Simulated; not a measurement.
# C25H22S5: one molecule under many settings, part 2 of 2

Gaussian basis; the settings change from run to run. The steps go on from the part before.

**4. LC-wPBE/STO-3G**

The input, in.yaml:

```yaml
crystal:
  periodic: [false, false, false]
  atoms:
    - {symbol: C, position_ang: [8.891181, 2.254743, -0.285450]}
    - {symbol: C, position_ang: [8.067294, 1.011642, -0.132212]}
    - {symbol: C, position_ang: [8.586168, -0.261955, -0.018501]}
    - {symbol: S, position_ang: [7.360690, -1.458058, 0.169632]}
    - {symbol: C, position_ang: [6.087191, -0.257488, 0.101555]}
    - {symbol: C, position_ang: [4.688169, -0.600746, 0.184321]}
    - {symbol: S, position_ang: [3.508715, 0.608434, -0.263371]}
    - {symbol: C, position_ang: [2.165292, -0.449521, 0.096214]}
    - {symbol: C, position_ang: [0.791449, -0.042828, -0.033864]}
    - {symbol: S, position_ang: [-0.441573, -1.039702, 0.702579]}
    - {symbol: C, position_ang: [-1.731059, -0.002898, 0.142430]}
    - {symbol: C, position_ang: [-3.119351, -0.283005, 0.394316]}
    - {symbol: S, position_ang: [-4.325118, 0.590001, -0.522567]}
    - {symbol: C, position_ang: [-5.643999, -0.215055, 0.288847]}
    - {symbol: C, position_ang: [-7.027280, 0.083756, 0.010383]}
    - {symbol: S, position_ang: [-8.248708, -0.495962, 1.120836]}
    - {symbol: C, position_ang: [-9.519789, 0.174439, 0.178036]}
    - {symbol: C, position_ang: [-9.035056, 0.823133, -0.932180]}
    - {symbol: C, position_ang: [-7.614387, 0.785004, -1.046685]}
    - {symbol: C, position_ang: [-6.868697, 1.415754, -2.183575]}
    - {symbol: C, position_ang: [-5.138144, -1.119890, 1.214527]}
    - {symbol: C, position_ang: [-3.726034, -1.174489, 1.287161]}
    - {symbol: C, position_ang: [-2.992965, -2.089163, 2.220594]}
    - {symbol: C, position_ang: [-1.192754, 1.063884, -0.570656]}
    - {symbol: C, position_ang: [0.217752, 1.060705, -0.676790]}
    - {symbol: C, position_ang: [0.984719, 2.129179, -1.394568]}
    - {symbol: C, position_ang: [2.647760, -1.679812, 0.530189]}
    - {symbol: C, position_ang: [4.058077, -1.784229, 0.582224]}
    - {symbol: C, position_ang: [4.765549, -3.034192, 1.009044]}
    - {symbol: C, position_ang: [6.645496, 1.004006, -0.063977]}
    - {symbol: H, position_ang: [8.749916, 2.932470, 0.572791]}
    - {symbol: H, position_ang: [9.962631, 2.020146, -0.357140]}
    - {symbol: H, position_ang: [8.603907, 2.814290, -1.190552]}
    - {symbol: H, position_ang: [9.635872, -0.558168, -0.023537]}
    - {symbol: H, position_ang: [-10.555429, 0.055810, 0.495949]}
    - {symbol: H, position_ang: [-9.677521, 1.317872, -1.664571]}
    - {symbol: H, position_ang: [-6.275712, 2.286491, -1.855039]}
    - {symbol: H, position_ang: [-7.569790, 1.763977, -2.955724]}
    - {symbol: H, position_ang: [-6.166330, 0.709125, -2.655211]}
    - {symbol: H, position_ang: [-5.786482, -1.745289, 1.833371]}
    - {symbol: H, position_ang: [-3.695010, -2.572309, 2.915157]}
    - {symbol: H, position_ang: [-2.240053, -1.548342, 2.816621]}
    - {symbol: H, position_ang: [-2.459357, -2.886684, 1.676371]}
    - {symbol: H, position_ang: [-1.816575, 1.849061, -1.005091]}
    - {symbol: H, position_ang: [0.298643, 2.808215, -1.920790]}
    - {symbol: H, position_ang: [1.681812, 1.705774, -2.136002]}
    - {symbol: H, position_ang: [1.586421, 2.736167, -0.697298]}
    - {symbol: H, position_ang: [1.983956, -2.505532, 0.798380]}
    - {symbol: H, position_ang: [5.300426, -3.507116, 0.168087]}
    - {symbol: H, position_ang: [5.513891, -2.834278, 1.792994]}
    - {symbol: H, position_ang: [4.047199, -3.767908, 1.401741]}
    - {symbol: H, position_ang: [6.036974, 1.910571, -0.119010]}
basis:
  gaussian: {orbitals: STO-3G}
hamiltonian: {xc: {name: LC-wPBE}}
output: {forces: true}
```

Command:

```bash
$ dft run in.yaml --threads 2 --pin off --events-out ev --progress --plain --max-ram 32768MiB --backend cuda --devices 0, --max-vram 18GiB
```

The log of the run:

```text
Functional definition: LC-wPBE
  name "LC-wPBE"
  cite "Vydrov & Scuseria, J. Chem. Phys. 125, 234109 (2006) doi:10.1063/1.2409292"
  cite "Heyd & Scuseria, J. Chem. Phys. 120, 7274 (2004) doi:10.1063/1.1668634"
  cite "Ernzerhof & Perdew, J. Chem. Phys. 109, 3313 (1998) doi:10.1063/1.476928"
  cite "Perdew, Burke & Ernzerhof, Phys. Rev. Lett. 77, 3865 (1996) doi:10.1103/PhysRevLett.77.3865"
  parent pbe
  parameter omega = 0.4/bohr
  exchange = pbe_x_sr(omega) + exact_x_lr(omega)
  correlation = pbe_c
2614 factors; integrals over basis functions are off by at most 5.2e-5 eV
1198 factors; integrals over basis functions are off by at most 2.3e-6 eV
mean field evaluation 1: about -79506.8558 eV, gradient 2.9e1 eV
mean field evaluation 2: about -79509.5153 eV, gradient 1.8e1 eV
mean field evaluation 4: about -79510.4199 eV, gradient 1.3e0 eV
mean field evaluation 8: about -79509.5977 eV, gradient 1.0e-1 eV
mean field evaluation 16: about -79509.5978 eV, gradient 7.0e-5 eV
mean field -79509.59776916 eV, -2921.9238244755 hartree, gradient 7.3e-5 eV, S^2 0.000000; 0 other end points of the search recorded, 0 dependent functions left out
the calculation of the forces begins
reference -79509.59776917 eV, -2921.9238244760 hartree; 126, 126 occupied and 66, 66 virtual orbitals, 2614 factors
Total energy: -79509.59776917 eV, -2921.9238244760 hartree
Atom 0 at     8.891181     2.254743    -0.285450 Å, force     0.495597     0.954012    -0.114982 eV/Å
Atom 1 at     8.067294     1.011642    -0.132212 Å, force     0.724173    -1.471966     0.150954 eV/Å
Atom 2 at     8.586168    -0.261955    -0.018501 Å, force    -0.577055     0.678715    -0.027528 eV/Å
Atom 3 at     7.360690    -1.458058     0.169632 Å, force    -0.256509     0.128681     0.002756 eV/Å
Atom 4 at     6.087191    -0.257488     0.101555 Å, force     2.071534     0.685208    -0.195671 eV/Å
Atom 5 at     4.688169    -0.600746     0.184321 Å, force    -1.942821    -0.586916     0.166547 eV/Å
Atom 6 at     3.508715     0.608434    -0.263371 Å, force    -0.108749    -0.312261     0.167900 eV/Å
Atom 7 at     2.165292    -0.449521     0.096214 Å, force     2.097085    -0.741513     0.263584 eV/Å
Atom 8 at     0.791449    -0.042828    -0.033864 Å, force    -1.998667     0.689060    -0.264743 eV/Å
Atom 9 at    -0.441573    -1.039702     0.702579 Å, force    -0.074141     0.290394    -0.245323 eV/Å
Atom 10 at    -1.731059    -0.002898     0.142430 Å, force     2.127211     0.527237    -0.468421 eV/Å
Atom 11 at    -3.119351    -0.283005     0.394316 Å, force    -2.027389    -0.497327     0.468550 eV/Å
Atom 12 at    -4.325118     0.590001    -0.522567 Å, force    -0.043626    -0.203476     0.283304 eV/Å
Atom 13 at    -5.643999    -0.215055     0.288847 Å, force     2.008520    -0.505118     0.518418 eV/Å
Atom 14 at    -7.027280     0.083756     0.010383 Å, force    -1.930123     0.506353    -0.575327 eV/Å
Atom 15 at    -8.248708    -0.495962     1.120836 Å, force     0.232792    -0.036173    -0.072866 eV/Å
Atom 16 at    -9.519789     0.174439     0.178036 Å, force     0.615155     0.373624    -0.629846 eV/Å
Atom 17 at    -9.035056     0.823133    -0.932180 Å, force    -1.171258    -0.289953     0.614717 eV/Å
Atom 18 at    -7.614387     0.785004    -1.046685 Å, force     0.740140    -0.834244     1.216148 eV/Å
Atom 19 at    -6.868697     1.415754    -2.183575 Å, force     0.511402     0.482079    -0.817568 eV/Å
Atom 20 at    -5.138144    -1.119890     1.214527 Å, force    -1.245078     0.411511    -0.462032 eV/Å
Atom 21 at    -3.726034    -1.174489     1.287161 Å, force     0.821785     1.014181    -1.030426 eV/Å
Atom 22 at    -2.992965    -2.089163     2.220594 Å, force     0.515064    -0.678547     0.671148 eV/Å
Atom 23 at    -1.192754     1.063884    -0.570656 Å, force    -1.258267    -0.467057     0.428835 eV/Å
Atom 24 at     0.217752     1.060705    -0.676790 Å, force     0.785107    -1.261423     0.737769 eV/Å
Atom 25 at     0.984719     2.129179    -1.394568 Å, force     0.541724     0.786251    -0.519332 eV/Å
Atom 26 at     2.647760    -1.679812     0.530189 Å, force    -1.220796     0.621952    -0.270582 eV/Å
Atom 27 at     4.058077    -1.784229     0.582224 Å, force     0.831501     1.321891    -0.457660 eV/Å
Atom 28 at     4.765549    -3.034192     1.009044 Å, force     0.510655    -0.914449     0.307267 eV/Å
Atom 29 at     6.645496     1.004006    -0.063977 Å, force    -1.271334    -0.626754     0.160532 eV/Å
Atom 30 at     8.749916     2.932470     0.572791 Å, force     0.014972    -0.130162    -0.125457 eV/Å
Atom 31 at     9.962631     2.020146    -0.357140 Å, force    -0.169547    -0.020877     0.013136 eV/Å
Atom 32 at     8.603907     2.814290    -1.190552 Å, force     0.038510    -0.114472     0.130592 eV/Å
Atom 33 at     9.635872    -0.558168    -0.023537 Å, force    -0.067277     0.117808    -0.027814 eV/Å
Atom 34 at   -10.555429     0.055810     0.495949 Å, force     0.015593     0.066996    -0.105138 eV/Å
Atom 35 at    -9.677521     1.317872    -1.664571 Å, force     0.074901    -0.017322     0.025360 eV/Å
Atom 36 at    -6.275712     2.286491    -1.855039 Å, force    -0.138406    -0.148036    -0.017447 eV/Å
Atom 37 at    -7.569790     1.763977    -2.955724 Å, force     0.094166    -0.068952     0.129892 eV/Å
Atom 38 at    -6.166330     0.709125    -2.655211 Å, force    -0.147689     0.089029     0.091191 eV/Å
Atom 39 at    -5.786482    -1.745289     1.833371 Å, force     0.079147     0.059469    -0.014217 eV/Å
Atom 40 at    -3.695010    -2.572309     2.915157 Å, force     0.095249     0.092819    -0.110359 eV/Å
Atom 41 at    -2.240053    -1.548342     2.816621 Å, force    -0.152468    -0.056428    -0.095892 eV/Å
Atom 42 at    -2.459357    -2.886684     1.676371 Å, force    -0.121218     0.132567     0.059787 eV/Å
Atom 43 at    -1.816575     1.849061    -1.005091 Å, force     0.074016    -0.067185    -0.005704 eV/Å
Atom 44 at     0.298643     2.808215    -1.920790 Å, force     0.089970    -0.124480     0.080874 eV/Å
Atom 45 at     1.681812     1.705774    -2.136002 Å, force    -0.145090     0.040960     0.117602 eV/Å
Atom 46 at     1.586421     2.736167    -0.697298 Å, force    -0.126067    -0.101535    -0.088767 eV/Å
Atom 47 at     1.983956    -2.505532     0.798380 Å, force     0.077887     0.061923     0.018942 eV/Å
Atom 48 at     5.300426    -3.507116     0.168087 Å, force    -0.121751     0.090738     0.115777 eV/Å
Atom 49 at     5.513891    -2.834278     1.792994 Å, force    -0.153898    -0.007471    -0.109939 eV/Å
Atom 50 at     4.047199    -3.767908     1.401741 Å, force     0.096402     0.131584    -0.052888 eV/Å
Atom 51 at     6.036974     1.910571    -0.119010 Å, force     0.088964    -0.070947    -0.035656 eV/Å
Dipole moment:     0.017326    -0.018562     0.010402 e Å
```

Wall time 8 s (1 × H100 (card shared with other runs) with 2 threads of AMD EPYC 7R13, shared host).

Largest force 2.241 eV/Å, dipole 0.13 D.

**5. B3LYP5/6-31++G****

Set apart from the defaults: density fitting with def2-universal-jkfit.

Changes to in.yaml since step 4:

```diff
@@ -56,4 +56,4 @@
 basis:
-  gaussian: {orbitals: STO-3G}
-hamiltonian: {xc: {name: LC-wPBE}}
-output: {forces: true}
+  gaussian: {orbitals: "6-31++G**", fitting: {mean_field: def2-universal-jkfit}}
+hamiltonian: {xc: {name: B3LYP5}}
+scf: {omitted_lower_state_checks: [starts]}
```

Launched as before.

The log of the run:

```text
Functional definition: B3LYP5
  name "B3LYP5"
  cite "Stephens, Devlin, Chabalowski & Frisch, J. Phys. Chem. 98, 11623 (1994) doi:10.1021/j100096a001"
  cite "Becke, Phys. Rev. A 38, 3098 (1988) doi:10.1103/PhysRevA.38.3098"
  cite "Lee, Yang & Parr, Phys. Rev. B 37, 785 (1988) doi:10.1103/PhysRevB.37.785"
  cite "Vosko, Wilk & Nusair, Can. J. Phys. 58, 1200 (1980) doi:10.1139/p80-159"
  parameter a0 = 0.2
  parameter ax = 0.72
  parameter ac = 0.81
  exchange = (1 - a0 - ax)*slater_x + ax*b88_x + a0*exact_x
  correlation = (1 - ac)*vwn5_c + ac*lyp_c
these checks for a lower state are left out or cut short: starts
2911 factors; integrals over basis functions are off by at most 2.1e-1 eV
mean field evaluation 1: about -80350.1845 eV, gradient 1.8e2 eV
mean field evaluation 2: about -80128.9911 eV, gradient 3.1e2 eV
mean field evaluation 4: about -80429.9162 eV, gradient 4.7e1 eV
mean field evaluation 8: about -80435.9746 eV, gradient 5.5e-1 eV
mean field evaluation 16: about -80435.9710 eV, gradient 2.5e-3 eV
mean field -80435.97103658 eV, -2955.9674141349 hartree, gradient 8.7e-5 eV, S^2 0.000000; 0 other end points of the search recorded, 3 dependent functions left out
reference -80435.97186946 eV, -2955.9674447428 hartree; 126, 126 occupied and 593, 593 virtual orbitals, 2911 factors
Total energy: -80435.97186946 eV, -2955.9674447428 hartree
Checks for a lower state left out: starts
```

Run time: 11 s. Hardware: 1 × H100 (card shared with other runs) with 2 threads of AMD EPYC 7R13, shared host.

**6. All runs side by side**

```
           level  charge  multiplicity  geometry  functions  energy (eV)  time
PBE0/aug-cc-pVDZ       0             1    shaken        908   -80350.658  17 s
       RPA/6-31G       0             1   relaxed        334   -80272.996  35 s
  LC-wPBE/STO-3G       0             1   relaxed        192   -79509.598   8 s
B3LYP5/6-31++G**       0             1   relaxed        719   -80435.972  11 s
```

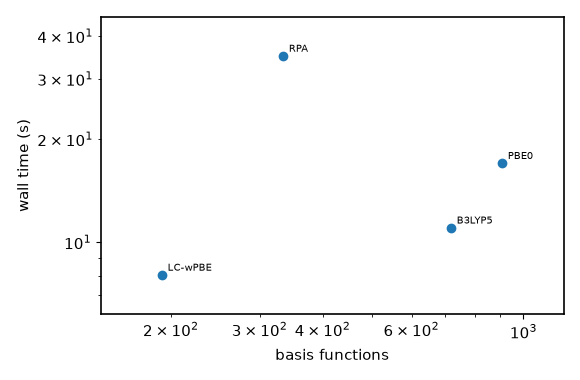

Wall time against the number of basis functions (shared host).

**7. Summary of results**

The summary covers parts 1 to 2.

| quantity | value |
| --- | --- |
| runs | 4 |
| quickest | LC-wPBE/STO-3G, 8 s |
| slowest | RPA/6-31G, 35 s |
| spread of total energies, same state and geometry | 926.4 eV |

**Reading.** Run time spans a factor of 4, from LC-wPBE/STO-3G to RPA/6-31G. The jobs differ in tasks and options as well as level. The totals spread over 926 eV; they can't be compared across methods or bases. At the r2SCAN-D4/def2-SVP geometry and in the same state, runs without warnings or point charges leave forces up to 2.24 eV/Å (LC-wPBE/STO-3G), against 102.3 eV/Å where the atoms were moved.
